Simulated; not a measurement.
**Zr₂ (singlet): PBE, r2SCAN, PBE0, B3LYP, wB97M-V, B2PLYP, RPA-PBE over vertical spin and charge gaps, def2-SVP**

How well do these functionals follow the top wave-function level for Zr₂ (singlet) over vertical spin and charge gaps?

Computed with an electronic-structure code, Gaussian basis. Level: def2-SVP, all electrons in the functionals, frozen cores in the correlation of double hybrids and RPA.

The runs, in order: PBE, r2SCAN, PBE0, B3LYP, wB97M-V, B2PLYP, RPA-PBE, at charge 0, singlet; charge 0, triplet; charge 1, doublet.

10 further runs of the same task are left out: 6 for a known fault of the program, 4 set aside as unsound or not needed.

## Step 1: The system

The geometry is a PBE0/def2-TZVP stationary point (not a proven minimum). No spin-orbit coupling is included. Elements past krypton take def2 core potentials.

2 atoms, charge 0, spin multiplicity 1.

Atoms are counted from 1 here; the program's logs count them from 0.

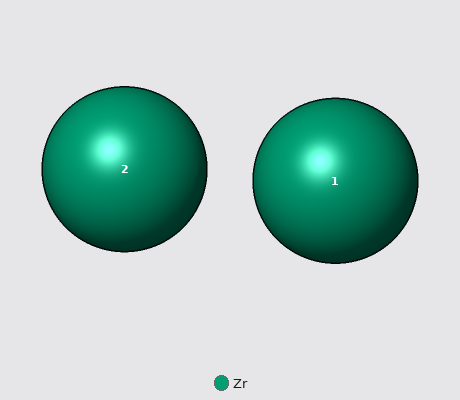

The structure; zirconium teal; atoms are numbered from 1 in the order of the file.

No dispersion term is added; wB97M-V holds VV10 nonlocal correlation. B3LYP takes the VWN-RPA correlation.

The geometry shown and the zero of energy belong to the point charge 0, singlet. The yardstick, UCCSD(T), and other wave-function levels (R restricted, U unrestricted, valence and pair active spaces) come from earlier runs.

## Step 2: PBE, charge 0, singlet

File in.yaml:

```yaml
crystal:
  periodic: [false, false, false]
  atoms:
    - {symbol: Zr, position_ang: [0.000000, 0.000000, 0.000000]}
    - {symbol: Zr, position_ang: [0.000000, 0.000000, 2.267200]}
basis:
  gaussian: {orbitals: def2-SVP}
magnetization: {spin_polarized: true, initial_magnetization: 0}
hamiltonian: {xc: {name: PBE}}
output: {orbitals: {seedname: orbitals}}
```

On the command line:

```sh
dft run in.yaml --threads 1 --pin off --events-out ev --progress --plain --max-ram 4096MiB --backend cpu
```

What it wrote, cut to the lines that bear on the results:

```text
Functional definition: PBE
  name "PBE"
  cite "Perdew, Burke & Ernzerhof, Phys. Rev. Lett. 77, 3865 (1996) doi:10.1103/PhysRevLett.77.3865"
  parent pbe
[...]
556 factors; their error is unknown
[...]
mean field -2555.34059129 eV, -93.9070346579 hartree, gradient 8.7e-6 eV, S^2 1.004549; 23 other end points of the search recorded, 0 dependent functions left out
reference -2555.34062290 eV, -93.9070358195 hartree; 12, 12 occupied and 50, 50 virtual orbitals, 556 factors
Total energy: -2555.34062290 eV, -93.9070358195 hartree
```

Wall time 73 s (1 thread of AMD EPYC 7R13, shared host).

From the report: ⟨S²⟩ of the determinant 1.005 (pure singlet: 0.00). The determinant is far from a pure spin state, so its energy mixes those of several spin states (harmless only where they are near-degenerate, as at dissociation).

## Step 3: PBE, charge 0, triplet

Edit in.yaml of step 2 so:

```diff
@@ -7,3 +7,3 @@
   gaussian: {orbitals: def2-SVP}
-magnetization: {spin_polarized: true, initial_magnetization: 0}
+magnetization: {spin_polarized: true, initial_magnetization: 2}
 hamiltonian: {xc: {name: PBE}}
```

Launched as before.

What it wrote, cut to the lines that bear on the results:

```text
Functional definition: PBE
  name "PBE"
  cite "Perdew, Burke & Ernzerhof, Phys. Rev. Lett. 77, 3865 (1996) doi:10.1103/PhysRevLett.77.3865"
  parent pbe
[...]
556 factors; their error is unknown
[...]
mean field -2555.46442384 eV, -93.9115854202 hartree, gradient 8.8e-6 eV, S^2 2.001108; 12 other end points of the search recorded, 0 dependent functions left out
reference -2555.46445466 eV, -93.9115865528 hartree; 13, 11 occupied and 49, 51 virtual orbitals, 556 factors
Total energy: -2555.46445466 eV, -93.9115865528 hartree
```

Run time: 23 s. Hardware: 1 thread of AMD EPYC 7R13, shared host.

From the report: ⟨S²⟩ of the determinant 2.001 (pure triplet: 2.00).

From charge 0, singlet: -11.9 kJ/mol.

## Step 4: PBE, charge 1, doublet

Edit in.yaml of step 3 so:

```diff
@@ -7,3 +7,4 @@
   gaussian: {orbitals: def2-SVP}
-magnetization: {spin_polarized: true, initial_magnetization: 2}
+total_charge: 1
+magnetization: {spin_polarized: true, initial_magnetization: 1}
 hamiltonian: {xc: {name: PBE}}
```

Launched as before.

What it wrote, cut to the lines that bear on the results:

```text
Functional definition: PBE
  name "PBE"
  cite "Perdew, Burke & Ernzerhof, Phys. Rev. Lett. 77, 3865 (1996) doi:10.1103/PhysRevLett.77.3865"
  parent pbe
[...]
556 factors; their error is unknown
[...]
mean field -2549.74850279 eV, -93.7015291958 hartree, gradient 7.4e-6 eV, S^2 0.860893; 14 other end points of the search recorded, 0 dependent functions left out
reference -2549.74854514 eV, -93.7015307522 hartree; 12, 11 occupied and 50, 51 virtual orbitals, 556 factors
Total energy: -2549.74854514 eV, -93.7015307522 hartree
```

It took 19 s on 1 thread of AMD EPYC 7R13, shared host.

From the report: ⟨S²⟩ of the determinant 0.861 (pure doublet: 0.75).

From charge 0, singlet: +539.6 kJ/mol.

## Step 5: r2SCAN, charge 0, singlet

File in.yaml:

```yaml
crystal:
  periodic: [false, false, false]
  atoms:
    - {symbol: Zr, position_ang: [0.000000, 0.000000, 0.000000]}
    - {symbol: Zr, position_ang: [0.000000, 0.000000, 2.267200]}
basis:
  gaussian: {orbitals: def2-SVP}
magnetization: {spin_polarized: true, initial_magnetization: 0}
hamiltonian: {xc: {name: r2SCAN}}
output: {forces: true}
```

The command is unchanged.

What it wrote, cut to the lines that bear on the results:

```text
Functional definition: r2SCAN
  name "r2SCAN"
  cite "Furness, Kaplan, Ning, Perdew & Sun, J. Phys. Chem. Lett. 11, 8208 (2020) doi:10.1021/acs.jpclett.0c02405"
  cite "Furness, Kaplan, Ning, Perdew & Sun, J. Phys. Chem. Lett. 11, 9248 (2020) doi:10.1021/acs.jpclett.0c03077"
  parent r2scan
[...]
556 factors; their error is unknown
[...]
mean field -2555.25633185 eV, -93.9039381807 hartree, gradient 3.0e-6 eV, S^2 1.011850; 31 other end points of the search recorded, 0 dependent functions left out
[...]
reference -2555.25636379 eV, -93.9039393543 hartree; 12, 12 occupied and 50, 50 virtual orbitals, 556 factors
Total energy: -2555.25636379 eV, -93.9039393543 hartree
Atom 0 at     0.000000     0.000000     0.000000 Å, force    -0.000000     0.000000     0.545604 eV/Å
Atom 1 at     0.000000     0.000000     2.267200 Å, force     0.000000    -0.000000    -0.545604 eV/Å
Dipole moment:     0.000000     0.000000    -0.000000 e Å
```

Run time: 3 min. Hardware: 1 thread of AMD EPYC 7R13, shared host; peak memory 0.27 GiB.

From the report: ⟨S²⟩ of the determinant 1.012 (pure singlet: 0.00). The determinant is far from a pure spin state, so its energy mixes those of several spin states (harmless only where they are near-degenerate, as at dissociation).

## Step 6: r2SCAN, charge 0, triplet

Edit in.yaml of step 5 so:

```diff
@@ -7,4 +7,3 @@
   gaussian: {orbitals: def2-SVP}
-magnetization: {spin_polarized: true, initial_magnetization: 0}
+magnetization: {spin_polarized: true, initial_magnetization: 2}
 hamiltonian: {xc: {name: r2SCAN}}
-output: {forces: true}
```

Same command.

What it wrote, cut to the lines that bear on the results:

```text
Functional definition: r2SCAN
  name "r2SCAN"
  cite "Furness, Kaplan, Ning, Perdew & Sun, J. Phys. Chem. Lett. 11, 8208 (2020) doi:10.1021/acs.jpclett.0c02405"
  cite "Furness, Kaplan, Ning, Perdew & Sun, J. Phys. Chem. Lett. 11, 9248 (2020) doi:10.1021/acs.jpclett.0c03077"
  parent r2scan
[...]
556 factors; their error is unknown
[...]
mean field -2555.42602847 eV, -93.9101744162 hartree, gradient 3.4e-6 eV, S^2 2.003525; 12 other end points of the search recorded, 0 dependent functions left out
reference -2555.42605989 eV, -93.9101755708 hartree; 13, 11 occupied and 49, 51 virtual orbitals, 556 factors
Total energy: -2555.42605989 eV, -93.9101755708 hartree
```

It took 69 s on 1 thread of AMD EPYC 7R13, shared host; peak memory 0.27 GiB.

From the report: ⟨S²⟩ of the determinant 2.004 (pure triplet: 2.00).

From charge 0, singlet: -16.4 kJ/mol.

## Step 7: r2SCAN, charge 1, doublet

Edit in.yaml of step 6 so:

```diff
@@ -7,3 +7,4 @@
   gaussian: {orbitals: def2-SVP}
-magnetization: {spin_polarized: true, initial_magnetization: 2}
+total_charge: 1
+magnetization: {spin_polarized: true, initial_magnetization: 1}
 hamiltonian: {xc: {name: r2SCAN}}
```

The command is unchanged.

What it wrote, cut to the lines that bear on the results:

```text
Functional definition: r2SCAN
  name "r2SCAN"
  cite "Furness, Kaplan, Ning, Perdew & Sun, J. Phys. Chem. Lett. 11, 8208 (2020) doi:10.1021/acs.jpclett.0c02405"
  cite "Furness, Kaplan, Ning, Perdew & Sun, J. Phys. Chem. Lett. 11, 9248 (2020) doi:10.1021/acs.jpclett.0c03077"
  parent r2scan
[...]
556 factors; their error is unknown
[...]
mean field -2549.77583195 eV, -93.7025335242 hartree, gradient 9.0e-6 eV, S^2 1.233749; 8 other end points of the search recorded, 0 dependent functions left out
reference -2549.77585939 eV, -93.7025345325 hartree; 12, 11 occupied and 50, 51 virtual orbitals, 556 factors
Total energy: -2549.77585939 eV, -93.7025345325 hartree
```

It took 50 s on 1 thread of AMD EPYC 7R13, shared host; peak memory 0.27 GiB.

From the report: ⟨S²⟩ of the determinant 1.234 (pure doublet: 0.75).

From charge 0, singlet: +528.8 kJ/mol.

## Step 8: PBE0, charge 0, singlet

File in.yaml:

```yaml
crystal:
  periodic: [false, false, false]
  atoms:
    - {symbol: Zr, position_ang: [0.000000, 0.000000, 0.000000]}
    - {symbol: Zr, position_ang: [0.000000, 0.000000, 2.267200]}
basis:
  gaussian: {orbitals: def2-SVP}
magnetization: {spin_polarized: true, initial_magnetization: 0}
hamiltonian: {xc: {name: PBE0}}
output: {forces: true, orbitals: {seedname: orbitals}}
```

Launched as before.

What it wrote, cut to the lines that bear on the results:

```text
Functional definition: PBE0
  name "PBE0"
  cite "Adamo & Barone, J. Chem. Phys. 110, 6158 (1999) doi:10.1063/1.478522"
  cite "Perdew, Burke & Ernzerhof, Phys. Rev. Lett. 77, 3865 (1996) doi:10.1103/PhysRevLett.77.3865"
  parent pbe
[...]
660 factors; integrals over basis functions are off by at most 9.0e-4 eV
[...]
mean field -2553.48352900 eV, -93.8387888774 hartree, gradient 2.9e-6 eV, S^2 1.007463; 21 other end points of the search recorded, 0 dependent functions left out
[...]
reference -2553.48355248 eV, -93.8387897404 hartree; 12, 12 occupied and 50, 50 virtual orbitals, 660 factors
Total energy: -2553.48355248 eV, -93.8387897404 hartree
Atom 0 at     0.000000     0.000000     0.000000 Å, force    -0.000000     0.000000     1.017693 eV/Å
Atom 1 at     0.000000     0.000000     2.267200 Å, force     0.000000    -0.000000    -1.017693 eV/Å
Dipole moment:     0.000000     0.000000    -0.000000 e Å
```

Run time: 39 s. Hardware: 1 thread of AMD EPYC 7R13, shared host.

From the report: ⟨S²⟩ of the determinant 1.007 (pure singlet: 0.00). The determinant is far from a pure spin state, so its energy mixes those of several spin states (harmless only where they are near-degenerate, as at dissociation).

Orbitals, density, ELF and potential are computed afterwards from the orbital file.

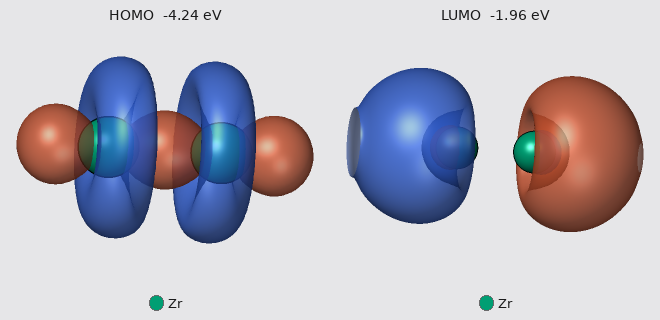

Frontier orbitals at PBE0/def2-SVP (alpha spin); each surface holds 70 % of the orbital's density, blue and red mark the sign. The LUMO is diffuse and is cut off by the edge of the grid.

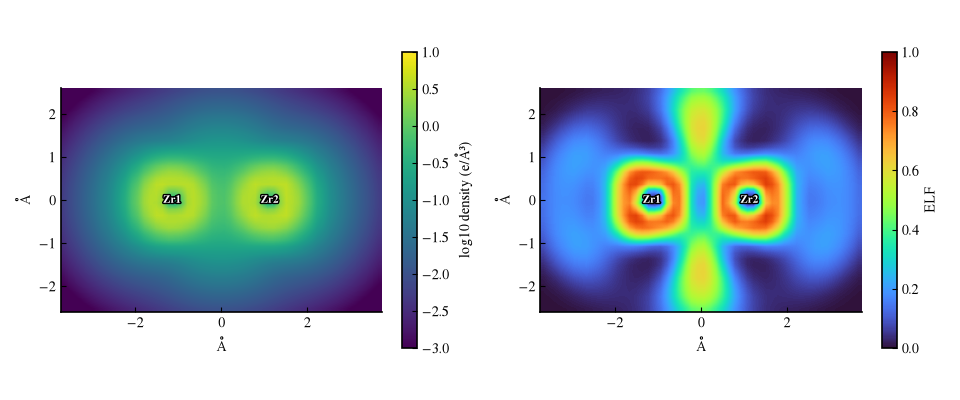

Density (left) and ELF (right) in a plane through or near 2 of the atoms.

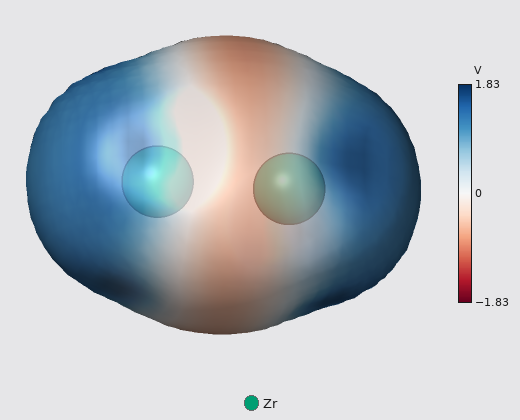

The potential that a unit positive charge feels on the 0.002 e/bohr³ surface, from -0.76 to 1.83 V.

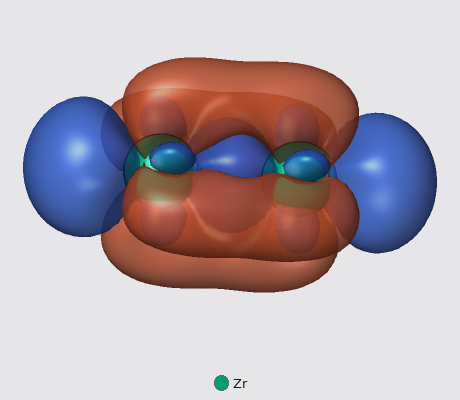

Spin density at ±0.01 e/Å³ (alpha excess blue, beta excess red).

## Step 9: PBE0, charge 0, triplet

File in.yaml:

```yaml
crystal:
  periodic: [false, false, false]
  atoms:
    - {symbol: Zr, position_ang: [0.000000, 0.000000, 0.000000]}
    - {symbol: Zr, position_ang: [0.000000, 0.000000, 2.267200]}
basis:
  gaussian: {orbitals: def2-SVP}
magnetization: {spin_polarized: true, initial_magnetization: 2}
hamiltonian: {xc: {name: PBE0}}
output: {orbitals: {seedname: orbitals}}
```

Same command.

What it wrote, cut to the lines that bear on the results:

```text
Functional definition: PBE0
  name "PBE0"
  cite "Adamo & Barone, J. Chem. Phys. 110, 6158 (1999) doi:10.1063/1.478522"
  cite "Perdew, Burke & Ernzerhof, Phys. Rev. Lett. 77, 3865 (1996) doi:10.1103/PhysRevLett.77.3865"
  parent pbe
[...]
660 factors; integrals over basis functions are off by at most 9.0e-4 eV
[...]
mean field -2553.61123808 eV, -93.8434820995 hartree, gradient 2.2e-6 eV, S^2 2.001605; 7 other end points of the search recorded, 0 dependent functions left out
reference -2553.61126093 eV, -93.8434829391 hartree; 13, 11 occupied and 49, 51 virtual orbitals, 660 factors
Total energy: -2553.61126093 eV, -93.8434829391 hartree
```

It took 13 s on 1 thread of AMD EPYC 7R13, shared host.

From the report: ⟨S²⟩ of the determinant 2.002 (pure triplet: 2.00).

From charge 0, singlet: -12.3 kJ/mol.

## Step 10: PBE0, charge 1, doublet

Edit in.yaml of step 9 so:

```diff
@@ -7,3 +7,4 @@
   gaussian: {orbitals: def2-SVP}
-magnetization: {spin_polarized: true, initial_magnetization: 2}
+total_charge: 1
+magnetization: {spin_polarized: true, initial_magnetization: 1}
 hamiltonian: {xc: {name: PBE0}}
```

The command is unchanged.

What it wrote:

```text
Functional definition: PBE0
  name "PBE0"
  cite "Adamo & Barone, J. Chem. Phys. 110, 6158 (1999) doi:10.1063/1.478522"
  cite "Perdew, Burke & Ernzerhof, Phys. Rev. Lett. 77, 3865 (1996) doi:10.1103/PhysRevLett.77.3865"
  parent pbe
  parameter a = 0.25
  parameter kappa = 0.804
  parameter beta = 0.06672455060314922
  exchange = (1 - a)*pbe_x(kappa = kappa, mu = beta*pi^2/3) + a*exact_x
  correlation = pbe_c(beta = beta)
706 factors; their error is unknown
mean field evaluation 1: about -2539.3405 eV, gradient 3.6e1 eV
mean field evaluation 2: about -2529.5703 eV, gradient 5.4e1 eV
mean field evaluation 4: about -2547.8048 eV, gradient 2.2e0 eV
mean field evaluation 8: about -2548.1192 eV, gradient 7.5e-2 eV
mean field evaluation 16: about -2548.1651 eV, gradient 2.2e-3 eV
mean field evaluation 32: about -2548.1651 eV, gradient 5.5e-6 eV
mean field -2548.16510985 eV, -93.6433405786 hartree, gradient 5.5e-6 eV, S^2 0.751808; 3 other end points of the search recorded, 0 dependent functions left out
reference -2548.16514101 eV, -93.6433417238 hartree; 12, 11 occupied and 50, 51 virtual orbitals, 706 factors
Total energy: -2548.16514101 eV, -93.6433417238 hartree
```

It took 8 s on 1 thread of AMD EPYC 7R13, shared host.

From the report: ⟨S²⟩ of the determinant 0.752 (pure doublet: 0.75).

From charge 0, singlet: +513.1 kJ/mol.

## Step 11: B3LYP, charge 0, singlet

File in.yaml:

```yaml
crystal:
  periodic: [false, false, false]
  atoms:
    - {symbol: Zr, position_ang: [0.000000, 0.000000, 0.000000]}
    - {symbol: Zr, position_ang: [0.000000, 0.000000, 2.267200]}
basis:
  gaussian: {orbitals: def2-SVP}
magnetization: {spin_polarized: true, initial_magnetization: 0}
hamiltonian: {xc: {name: B3LYP}}
```

The command is unchanged.

What it wrote, cut to the lines that bear on the results:

```text
Functional definition: B3LYP
  name "B3LYP"
  cite "Stephens, Devlin, Chabalowski & Frisch, J. Phys. Chem. 98, 11623 (1994) doi:10.1021/j100096a001"
  cite "Becke, Phys. Rev. A 38, 3098 (1988) doi:10.1103/PhysRevA.38.3098"
  cite "Lee, Yang & Parr, Phys. Rev. B 37, 785 (1988) doi:10.1103/PhysRevB.37.785"
  cite "Vosko, Wilk & Nusair, Can. J. Phys. 58, 1200 (1980) doi:10.1139/p80-159"
[...]
644 factors; their error is unknown
[...]
mean field -2555.10731842 eV, -93.8984620379 hartree, gradient 4.3e-6 eV, S^2 1.003459; 27 other end points of the search recorded, 0 dependent functions left out
reference -2555.10748337 eV, -93.8984680998 hartree; 12, 12 occupied and 50, 50 virtual orbitals, 644 factors
Total energy: -2555.10748337 eV, -93.8984680998 hartree
```

Run time: 73 s. Hardware: 1 thread of AMD EPYC 7R13, shared host.

From the report: ⟨S²⟩ of the determinant 1.003 (pure singlet: 0.00). The determinant is far from a pure spin state, so its energy mixes those of several spin states (harmless only where they are near-degenerate, as at dissociation).

## Step 12: B3LYP, charge 0, triplet

Edit in.yaml of step 11 so:

```diff
@@ -7,3 +7,3 @@
   gaussian: {orbitals: def2-SVP}
-magnetization: {spin_polarized: true, initial_magnetization: 0}
+magnetization: {spin_polarized: true, initial_magnetization: 2}
 hamiltonian: {xc: {name: B3LYP}}
```

Same command.

What it wrote, cut to the lines that bear on the results:

```text
Functional definition: B3LYP
  name "B3LYP"
  cite "Stephens, Devlin, Chabalowski & Frisch, J. Phys. Chem. 98, 11623 (1994) doi:10.1021/j100096a001"
  cite "Becke, Phys. Rev. A 38, 3098 (1988) doi:10.1103/PhysRevA.38.3098"
  cite "Lee, Yang & Parr, Phys. Rev. B 37, 785 (1988) doi:10.1103/PhysRevB.37.785"
  cite "Vosko, Wilk & Nusair, Can. J. Phys. 58, 1200 (1980) doi:10.1139/p80-159"
[...]
644 factors; their error is unknown
[...]
mean field -2555.22276260 eV, -93.9027045332 hartree, gradient 3.5e-6 eV, S^2 2.001283; 8 other end points of the search recorded, 0 dependent functions left out
reference -2555.22292666 eV, -93.9027105623 hartree; 13, 11 occupied and 49, 51 virtual orbitals, 644 factors
Total energy: -2555.22292666 eV, -93.9027105623 hartree
```

Run time: 12 s. Hardware: 1 thread of AMD EPYC 7R13, shared host.

From the report: ⟨S²⟩ of the determinant 2.001 (pure triplet: 2.00).

From charge 0, singlet: -11.1 kJ/mol.

## Step 13: B3LYP, charge 1, doublet

Edit in.yaml of step 12 so:

```diff
@@ -7,3 +7,4 @@
   gaussian: {orbitals: def2-SVP}
-magnetization: {spin_polarized: true, initial_magnetization: 2}
+total_charge: 1
+magnetization: {spin_polarized: true, initial_magnetization: 1}
 hamiltonian: {xc: {name: B3LYP}}
```

Launched as before.

What it wrote, cut to the lines that bear on the results:

```text
Functional definition: B3LYP
  name "B3LYP"
  cite "Stephens, Devlin, Chabalowski & Frisch, J. Phys. Chem. 98, 11623 (1994) doi:10.1021/j100096a001"
  cite "Becke, Phys. Rev. A 38, 3098 (1988) doi:10.1103/PhysRevA.38.3098"
  cite "Lee, Yang & Parr, Phys. Rev. B 37, 785 (1988) doi:10.1103/PhysRevB.37.785"
  cite "Vosko, Wilk & Nusair, Can. J. Phys. 58, 1200 (1980) doi:10.1139/p80-159"
[...]
644 factors; their error is unknown
[...]
mean field -2549.71733504 eV, -93.7003838022 hartree, gradient 6.9e-6 eV, S^2 0.751084; 2 other end points of the search recorded, 0 dependent functions left out
reference -2549.71752406 eV, -93.7003907486 hartree; 12, 11 occupied and 50, 51 virtual orbitals, 644 factors
Total energy: -2549.71752406 eV, -93.7003907486 hartree
```

It took 8 s on 1 thread of AMD EPYC 7R13, shared host.

From the report: ⟨S²⟩ of the determinant 0.751 (pure doublet: 0.75).

From charge 0, singlet: +520.1 kJ/mol.

## Step 14: wB97M-V, charge 0, singlet

File in.yaml:

```yaml
crystal:
  periodic: [false, false, false]
  atoms:
    - {symbol: Zr, position_ang: [0.000000, 0.000000, 0.000000]}
    - {symbol: Zr, position_ang: [0.000000, 0.000000, 2.267200]}
basis:
  gaussian: {orbitals: def2-SVP}
magnetization: {spin_polarized: true, initial_magnetization: 0}
hamiltonian: {xc: {name: wB97M-V}}
output: {forces: true, orbitals: {seedname: orbitals}}
```

Same command.

What it wrote, cut to the lines that bear on the results:

```text
Functional definition: wB97M-V
  name "wB97M-V"
  cite "Mardirossian & Head-Gordon, J. Chem. Phys. 144, 214110 (2016) doi:10.1063/1.4952647"
  cite "Becke, J. Chem. Phys. 107, 8554 (1997) doi:10.1063/1.475007"
  cite "Vydrov & Van Voorhis, J. Chem. Phys. 133, 244103 (2010) doi:10.1063/1.3521275"
  # Of w^i u^j: cxij and so on, Table III.
[...]
  gx(w, u) = 1 - cx + cx01*u + cx10*w
  gss(w, u) = css00 + css04*u^4 + css10*w + css20*w^2 + css43*w^4*u^3
  gos(w, u) = cos00 + cos10*w + (cos20 + cos21*u)*w^2 + (cos60 + cos61*u)*w^6
[...]
      + integral(e_c_pw_mod_opposite_spin*gos(b97_w_opposite, b97_u_opposite)) + vv10(b, c)
660 factors; integrals over basis functions are off by at most 9.0e-4 eV
176 factors; integrals over basis functions are off by at most 4.7e-5 eV
[...]
mean field -2548.95919088 eV, -93.6725225181 hartree, gradient 4.5e-6 eV, S^2 0.741930; 15 other end points of the search recorded, 0 dependent functions left out
[...]
reference -2548.95922097 eV, -93.6725236240 hartree; 12, 12 occupied and 50, 50 virtual orbitals, 660 factors
Total energy: -2548.95922097 eV, -93.6725236240 hartree
Atom 0 at     0.000000     0.000000     0.000000 Å, force    -0.000000    -0.000000     0.519063 eV/Å
Atom 1 at     0.000000     0.000000     2.267200 Å, force     0.000000     0.000000    -0.519063 eV/Å
Dipole moment:     0.000000     0.000000    -0.000002 e Å
```

Run time: 1.9 min. Hardware: 1 thread of AMD EPYC 7R13, shared host; peak memory 0.43 GiB.

From the report: ⟨S²⟩ of the determinant 0.742 (pure singlet: 0.00). The determinant is far from a pure spin state, so its energy mixes those of several spin states (harmless only where they are near-degenerate, as at dissociation).

## Step 15: wB97M-V, charge 0, triplet

File in.yaml:

```yaml
crystal:
  periodic: [false, false, false]
  atoms:
    - {symbol: Zr, position_ang: [0.000000, 0.000000, 0.000000]}
    - {symbol: Zr, position_ang: [0.000000, 0.000000, 2.267200]}
basis:
  gaussian: {orbitals: def2-SVP}
magnetization: {spin_polarized: true, initial_magnetization: 2}
hamiltonian: {xc: {name: wB97M-V}}
output: {orbitals: {seedname: orbitals}}
```

Launched as before.

What it wrote, cut to the lines that bear on the results:

```text
Functional definition: wB97M-V
  name "wB97M-V"
  cite "Mardirossian & Head-Gordon, J. Chem. Phys. 144, 214110 (2016) doi:10.1063/1.4952647"
  cite "Becke, J. Chem. Phys. 107, 8554 (1997) doi:10.1063/1.475007"
  cite "Vydrov & Van Voorhis, J. Chem. Phys. 133, 244103 (2010) doi:10.1063/1.3521275"
  # Of w^i u^j: cxij and so on, Table III.
[...]
  gx(w, u) = 1 - cx + cx01*u + cx10*w
  gss(w, u) = css00 + css04*u^4 + css10*w + css20*w^2 + css43*w^4*u^3
  gos(w, u) = cos00 + cos10*w + (cos20 + cos21*u)*w^2 + (cos60 + cos61*u)*w^6
[...]
      + integral(e_c_pw_mod_opposite_spin*gos(b97_w_opposite, b97_u_opposite)) + vv10(b, c)
614 factors; their error is unknown
176 factors; integrals over basis functions are off by at most 4.7e-5 eV
[...]
mean field -2548.98516044 eV, -93.6734768818 hartree, gradient 6.3e-6 eV, S^2 2.027234; 8 other end points of the search recorded, 0 dependent functions left out
reference -2548.98519104 eV, -93.6734780066 hartree; 13, 11 occupied and 49, 51 virtual orbitals, 614 factors
Total energy: -2548.98519104 eV, -93.6734780066 hartree
```

Wall time 67 s (1 thread of AMD EPYC 7R13, shared host); peak memory 0.44 GiB.

From the report: ⟨S²⟩ of the determinant 2.027 (pure triplet: 2.00).

From charge 0, singlet: -2.5 kJ/mol.

[end of part 1 of 2]
